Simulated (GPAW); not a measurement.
# CsH (Fm-3m): one start, several treatments of the self-energy

Aim: compare treatments of exchange, screening and correlation for the gap of CsH (Fm-3m).

Main program and level: GPAW 26.7.0; LDA and many-body steps on it, plane waves.

The database entry behind the starting cell differs from later determinations by our own check (0.1 to 0.3 % short, probably kX units), so it need not match the best structure at ambient conditions.

## Step 1: The structure

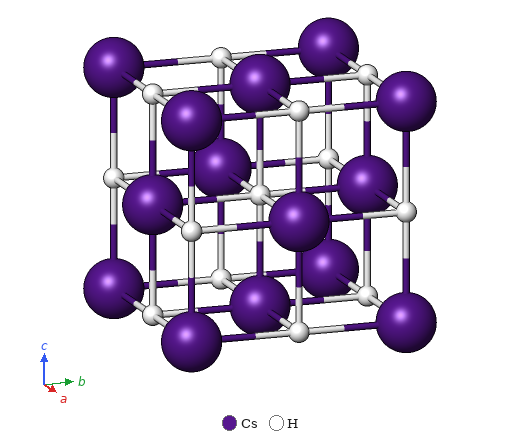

Start, viewed slightly off an axis; caesium purple, hydrogen white. This picture shows the conventional cell, with its axes. Some periodic images of atoms are drawn too.

As a file:

```
Cs H
1.0
     0.00000    3.18800    3.18800
     3.18800    0.00000    3.18800
     3.18800    3.18800    0.00000
Cs H
1 1
Direct
  0.00000 0.00000 0.00000
  0.50000 0.50000 0.50000
```

The cell and positions come from the Crystallography Open Database and are kept as given unless a step says otherwise. Spin-orbit coupling is left out unless a step names it.

## Step 2: Empty states on the mesh, 4×4×4 mesh, 157 bands

This step: GPAW 26.7.0; DFT, LDA, plane waves, PAW.

The sums over transitions need many empty states on a uniform mesh; this step solves for them.

Input file run.py:

```python
import json
import numpy as np
from gpaw.mpi import world
from gpaw import GPAW

calc = GPAW('gs.gpw').fixed_density(kpts={'size': (4, 4, 4), 'gamma': True},
    parallel={'domain': 1, 'band': 1},
    txt='nscf.txt')
calc.diagonalize_full_hamiltonian(nbands=157)
calc.write('full.gpw', mode='all')
res = {}
kpts = calc.get_ibz_k_points()
res['kpts'] = kpts
res['eigenvalues'] = [calc.get_eigenvalues(kpt=k) for k in range(len(kpts))]
res['n_electrons'] = calc.get_number_of_electrons()

if world.rank == 0:
    with open('result.json', 'w') as f:
        json.dump(res, f, default=lambda x: x.tolist())
```

Run with:

```sh
mpirun -n 4 gpaw python run.py
```

Numbers of over 12 decimals in the logs are rounded to 6 here.

What it wrote:

```text
Diagonalizing LCAO Hamiltonian
Converting LCAO to pw mode
convergence criteria:
- Maximum integral of absolute [eigenst]ate change: 4e-08 eV^2 / valence electron
maximum number of iterations: 100

SCF iterations
|iter     |     time |      energy | eigst |  dens |
|iter:   1|  |             | +2.03 |       |
|iter:   2|  |             | +0.61 |       |
|iter:   3|  |             | -0.19 |       |
|iter:   4|  |             | -1.75 |       |
|iter:   5|  |             | -3.39 |       |
|iter:   6|  |             | -5.32 |       |
|iter:   7|  |             | -6.83 |       |
|iter:   8|  |             | -7.41c|       |
SCF steps: 8
  __  _  _
 | _ |_)|_||  |
 |__||  | ||/\| - 26.7.0

Input parameters:
  mode=PW(ecut=600.0),
  convergence={'density': 1e-06, 'bands': -3},
  gpts=array([27, 27, 27]),
  kpts=MonkhorstPack(size=(4, 4, 4), gamma=True),
  maxiter=100,
  nbands=12,
  occupations=Occupations(name='fermi-dirac', width=0.001, fixmagmom=False),
  parallel={'domain': 1, 'band': 1},
  xc=XC(name='LDA')
Matrix size: 2141x2141
# Writing to full.gpw (mode='all')
  [... matrices ...]

timing:  # [seconds]
  Total: 20.745  # ━━━━━━━━━━━━━━━━━━━━━━━━━━━━━━━━━━━━━━━━━━━━━━━━━━━━━━━━━━
```

Run time: 25 s. Hardware: 4 MPI ranks of Arm Neoverse V1, shared host; peak memory 2.1 GiB.

Numbers from this step:

* gap: 1.945 eV
* k of the valence top: 0.5, 0.5, 0.5
* k of the conduction bottom: 0.5, 0.5, 0.5
* least direct gap: 1.945 eV
* k points computed: 8
* lowest point of the top converged band, above the valence top: 93.1577 eV

On this mesh the gap is 1.945 eV.

## Step 3: G0W0, Godby-Needs plasmon pole

G0W0 replaces the xc potential by the self-energy, built once from these orbitals. Only a window of levels is corrected, while the sums run over the empty bands that the input names.

This step: G0W0 with a vertex from the rALDA kernel on LDA, plane waves, PAW.

Input file run.py:

```python
import json
import numpy as np
from gpaw.mpi import world
from gpaw.response.g0w0 import G0W0

gw = G0W0('full.gpw',
    filename='gw',
    kpts=[0, 7],
    bands=(3, 7),
    ecut=100,
    nbands=147,
    integrate_gamma='WS',
    ppa=True,
    xc='rALDA',
    fxc_mode=None,
    fxc_modes=['GWP', 'GWS', 'GWG'],
    do_GW_too=True)
gw.calculate()
res = {mode: {k: v for k, v in r.items() if k != 'sigma_eskwn'}
       for mode, r in gw.all_results.items()}

if world.rank == 0:
    with open('result.json', 'w') as f:
        json.dump(res, f, default=lambda x: x.tolist())
```

Run with:

```sh
mpirun -n 4 gpaw python run.py
```

What it wrote:

```text
Using integrator: PointIntegrator
FrequencyGridDescriptor(from 0.000+0.000j to 0.000+27.211j eV, 2 points)
Nonperiodic BCs:  [False False False]
Using integrator: PointIntegrator
FrequencyGridDescriptor(from 0.000+0.000j to 0.000+27.211j eV, 2 points)
Nonperiodic BCs:  [False False False]
  ___  _ _ _
 |   || | | |
 | | || | | |
 |__ ||_____|
 |___|

BZ k-points: Symmetries present (total): 48

  [... matrices ...]
64 k-points: 4 x 4 x 4 Monkhorst-Pack grid + [1/8,1/8,1/8]
8 k-points in the irreducible part of the Brillouin zone
       k-points in crystal coordinates                weights
   0:     0.00000000    0.00000000    0.00000000          1/64
   1:     0.25000000    0.25000000    0.00000000          6/64
   2:     0.25000000    0.25000000    0.25000000          8/64
   3:     0.50000000    0.25000000   -0.25000000          6/64
   4:     0.50000000    0.25000000    0.25000000         12/64
   5:     0.50000000    0.50000000    0.00000000          3/64
   6:     0.50000000    0.50000000    0.25000000         24/64
   7:     0.50000000    0.50000000    0.50000000          4/64

Distributing spins, k-points and bands (1 x 2 x 4) over 4 processes
Number of blocks: 1

Quasi particle states:
k-points (IBZ indices): [0, 7]
Band range: (3, 7)
  [... matrices ...]
Computational parameters:
Plane wave cut-off: 100 eV
Number of bands: 147
Coulomb cutoff: None
Broadening: 0.1 eV

fxc modes: GW, GWG, GWP, GWS
Kernel: rALDA
Using Godby-Needs plasmon-pole approximation:
  Fitting energy: i*E0, E0 = 1.000 Hartree
Summing all q:

Calculating screened Coulomb potential
No Coulomb truncation
FrequencyGridDescriptor(from 0.000+0.000j to 0.000+27.211j eV, 2 points)
Removing empty qpoint cache files...

Calculating chi0 body with:
    Ground state adapter containing:
    Number of spins: 1
    Number of kpoints: 64
    Number of irreducible kpoints: 8
    Number of completely occupied states: 5
    Number of partially occupied states: 5
    Occupied states memory: 1.501694 M / cpu

    Linear response parametrization:
    q_c: [0.0, 0.0, 0.0]
    Number of frequency points: 2
    Planewave cutoff: 100.0
    Number of bands: 147
    Number of planewaves: 169
    Broadening (eta): 1e-06
    comm.size: 4
    kncomm.size: 4
    blockcomm.size: 1

    Memory estimate of potentially large arrays:
        chi0_wGG: 0.871613 M / cpu
Integrating chi0 body.

Symmetries of q_c:
    Direct symmetries (Uq -> q): 48
    Indirect symmetries (TUq -> q): 0
In total 48 allowed symmetries.

  [... matrices ...]
8 groups of equivalent kpoints. 87.5% reduction.

Integral kind: response function
Integrating chi0 head and wings.

Symmetries of q_c:
    Direct symmetries (Uq -> q): 48
    Indirect symmetries (TUq -> q): 0
In total 48 allowed symmetries.

  [... matrices ...]
8 groups of equivalent kpoints. 87.5% reduction.

Integral kind: response function wings
Calculating rALDA kernel at 100.0 eV cutoff
q point 0 complete
q point 1 complete
q point 2 complete
q point 3 complete
q point 4 complete
q point 5 complete
q point 6 complete
q point 7 complete

Calculating chi0 body with:
    Ground state adapter containing:
    Number of spins: 1
    Number of kpoints: 64
[... the further q-points ...]

Results:
f:      Occupation numbers
eps:     KS-eigenvalues [eV]
vxc:     KS vxc [eV]
exx:     Exact exchange [eV]
sigma:   Self-energies [eV]
dsigma:  Self-energy derivatives
Z:       Renormalization factors
qp:      QP-energies [eV]

k-point 0 (0): (0.000, 0.000, 0.000)                GWP
band       f     eps     vxc     exx   sigma  dsigma       Z      qp
                                                                  GWP
   3   1.000  -5.287 -17.429 -21.627   2.314  -0.269   0.788  -6.771
   4   1.000   0.753  -9.039 -12.489   1.549  -0.293   0.773  -0.717
   5   0.000   7.624  -9.184  -4.245  -3.784  -0.216   0.822   8.573
   6   0.000   7.624  -9.184  -4.245  -3.784  -0.216   0.822   8.573
                                                                  GWS
   3   1.000  -5.287 -17.429 -21.627   2.510  -0.224   0.817  -6.667
   4   1.000   0.753  -9.039 -12.489   2.231  -0.238   0.808  -0.231
[...]
GWG
[...]
GW
[...]
k-point 1 (7): (0.500, 0.500, 0.500)                GWP
band       f     eps     vxc     exx   sigma  dsigma       Z      qp
                                                                  GWP
[...]
GWS
[...]
GWG
[...]
GW
[...]
4   1.000   2.622 -10.854 -14.036   1.368  -0.261   0.793   1.184
   5   0.000   4.567  -7.650  -3.578  -3.107  -0.183   0.846   5.382
   6   0.000   7.188  -9.015  -4.374  -3.364  -0.195   0.837   8.256
```

Elapsed: 3 min, on 4 MPI ranks; peak memory 3.9 GiB.

This step gave:

| Property | Result |
| --- | --- |
| gap with the vertex in the polarisability | 4.049 eV |
| gap with the vertex in the self-energy | 4.298 eV |
| gap with the vertex in both | 4.128 eV |
| G0W0 gap on the points computed | 4.199 eV |
| least direct G0W0 gap on the computed points | 4.199 eV |
| Z at the valence top | 0.7931 |
| Z at the conduction bottom | 0.8456 |
| starting gap on the mesh | 1.945 eV |
| k of the valence top | 0.5, 0.5, 0.5 |
| k of the conduction bottom | 0.5, 0.5, 0.5 |

The gap on the mesh goes from 1.95 eV to 4.20 eV, a correction of +2.25 eV.

## Step 4: G0W0 with rALDA vertex

run.py, as its differences from that of step 3:

```diff
@@ -9,4 +9,4 @@
     bands=(3, 7),
-    ecut=100,
-    nbands=147,
+    ecut=60,
+    nbands=68,
     integrate_gamma='WS',
@@ -14,5 +14,3 @@
     xc='rALDA',
-    fxc_mode=None,
-    fxc_modes=['GWP', 'GWS', 'GWG'],
-    do_GW_too=True)
+    fxc_mode='GWG')
 gw.calculate()
```

Run with:

```sh
mpirun -n 4 gpaw python run.py
```

What it wrote:

```text
Using integrator: PointIntegrator
FrequencyGridDescriptor(from 0.000+0.000j to 0.000+27.211j eV, 2 points)
Nonperiodic BCs:  [False False False]
Using integrator: PointIntegrator
FrequencyGridDescriptor(from 0.000+0.000j to 0.000+27.211j eV, 2 points)
Nonperiodic BCs:  [False False False]
  ___  _ _ _
 |   || | | |
 | | || | | |
 |__ ||_____|
 |___|

BZ k-points: Symmetries present (total): 48

  [... matrices ...]
64 k-points: 4 x 4 x 4 Monkhorst-Pack grid + [1/8,1/8,1/8]
8 k-points in the irreducible part of the Brillouin zone
       k-points in crystal coordinates                weights
   0:     0.00000000    0.00000000    0.00000000          1/64
   1:     0.25000000    0.25000000    0.00000000          6/64
   2:     0.25000000    0.25000000    0.25000000          8/64
[...]
6:     0.50000000    0.50000000    0.25000000         24/64
   7:     0.50000000    0.50000000    0.50000000          4/64

Distributing spins, k-points and bands (1 x 2 x 4) over 4 processes
Number of blocks: 1

Quasi particle states:
k-points (IBZ indices): [0, 7]
Band range: (3, 7)
  [... matrices ...]
Computational parameters:
Plane wave cut-off: 60 eV
Number of bands: 68
Coulomb cutoff: None
Broadening: 0.1 eV

fxc modes: GWG
Kernel: rALDA
Using Godby-Needs plasmon-pole approximation:
  Fitting energy: i*E0, E0 = 1.000 Hartree
Summing all q:

Calculating screened Coulomb potential
No Coulomb truncation
FrequencyGridDescriptor(from 0.000+0.000j to 0.000+27.211j eV, 2 points)
Removing empty qpoint cache files...

Calculating chi0 body with:
    Ground state adapter containing:
    Number of spins: 1
    Number of kpoints: 64
    Number of irreducible kpoints: 8
    Number of completely occupied states: 5
    Number of partially occupied states: 5
[...]
q_c: [0.0, 0.0, 0.0]
    Number of frequency points: 2
    Planewave cutoff: 60.0
    Number of bands: 68
    Number of planewaves: 65
    Broadening (eta): 1e-06
    comm.size: 4
    kncomm.size: 4
    blockcomm.size: 1

    Memory estimate of potentially large arrays:
        chi0_wGG: 0.128937 M / cpu
Integrating chi0 body.

Symmetries of q_c:
    Direct symmetries (Uq -> q): 48
    Indirect symmetries (TUq -> q): 0
In total 48 allowed symmetries.

  [... matrices ...]
8 groups of equivalent kpoints. 87.5% reduction.

Integral kind: response function
Integrating chi0 head and wings.

Symmetries of q_c:
    Direct symmetries (Uq -> q): 48
    Indirect symmetries (TUq -> q): 0
In total 48 allowed symmetries.

  [... matrices ...]
8 groups of equivalent kpoints. 87.5% reduction.

Integral kind: response function wings
Calculating rALDA kernel at 60.0 eV cutoff
q point 0 complete
q point 1 complete
q point 2 complete
[...]
q point 6 complete
q point 7 complete

Calculating chi0 body with:
    Ground state adapter containing:
    Number of spins: 1
    Number of kpoints: 64
[... the further q-points ...]

Results:
f:      Occupation numbers
eps:     KS-eigenvalues [eV]
vxc:     KS vxc [eV]
exx:     Exact exchange [eV]
sigma:   Self-energies [eV]
dsigma:  Self-energy derivatives
Z:       Renormalization factors
qp:      QP-energies [eV]

k-point 0 (0): (0.000, 0.000, 0.000)                GWG
band       f     eps     vxc     exx   sigma  dsigma       Z      qp
                                                                  GWG
   3   1.000  -5.287 -17.429 -21.627   2.730  -0.228   0.814  -6.483
   4   1.000   0.753  -9.039 -12.489   2.334  -0.268   0.789  -0.127
   5   0.000   7.624  -9.184  -4.245  -3.009  -0.181   0.846   9.257
[...]
k-point 1 (7): (0.500, 0.500, 0.500)                GWG
band       f     eps     vxc     exx   sigma  dsigma       Z      qp
                                                                  GWG
[...]
5   0.000   4.567  -7.650  -3.578  -2.596  -0.165   0.859   5.834
   6   0.000   7.188  -9.015  -4.374  -2.840  -0.178   0.849   8.717
```

Run time: 45 s. Hardware: 4 MPI ranks; peak memory 2.2 GiB; 3 min of CPU time.

This step gave:

* quasiparticle gap on the points computed: 4.071 eV
* least direct quasiparticle gap on the computed points: 4.071 eV
* Z at the valence top: 0.8008
* Z at the conduction bottom: 0.8585
* starting gap on the mesh: 1.945 eV
* k of the valence top: 0.5, 0.5, 0.5
* k of the conduction bottom: 0.5, 0.5, 0.5

Against G0W0 in GPAW (4×4×4 mesh, 147 bands, screening to 100 eV, Godby-Needs plasmon pole), the gap moves by −0.128 eV.

## Step 5: The runs together

Times are wall times on 4 MPI ranks of Arm Neoverse V1, shared host, good to a factor of about two.

```
                           run   mesh  bands  screening cutoff (eV)  DFT gap (eV)  gap on the mesh (eV)  direct (eV)   time
G0W0, Godby-Needs plasmon pole  4×4×4    147                    100         1.945                 4.199        4.199  3 min
        G0W0 with rALDA vertex  4×4×4     68                     60         1.945                 4.071        4.071   45 s
```

## Step 6: Outcome

| Item | Value |
| --- | --- |
| G0W0, Godby-Needs plasmon pole | 4.199 eV |
| G0W0 with rALDA vertex | 4.071 eV |
| known limits | not at the basis limit; no spin-orbit coupling |

In words: G0W0 with rALDA vertex: −0.128 eV against G0W0, Godby-Needs plasmon pole, at other bands or cutoff, so not like for like. With the rALDA kernel as a vertex the gap is 4.05 eV (in the polarisability), 4.30 eV (in the self-energy) and 4.13 eV (in both), against 4.20 eV without. Bands and cutoff are finite, so the gap is not at the basis limit. The miss can reach some tenths of an eV and take either sign; the mesh is an error of its own. These stock PAW sets were not made for GW. In the G0W0 runs levels were corrected at 2 k points alone, so a gap called «on the mesh» is the least over those, and an edge elsewhere would be missed. The many-body steps are scalar-relativistic: spin-orbit coupling is not in them.

[Paths, hosts, dates, memory and timing lines, banners, echoed tables and standing remarks are left out of the program output.]

[Logs are printed without paths, hosts, clocks, repeated set-up lines and the standing remarks that a program may print on its own settings, such as how far it seeks lower states.]

[Runs of the session that timed out or met a known fault of the program may be left out.]

[Hosts, paths, dates, database ids (printed as entryN), source tags and the programs' standing remarks are cut or masked in the printed files.]
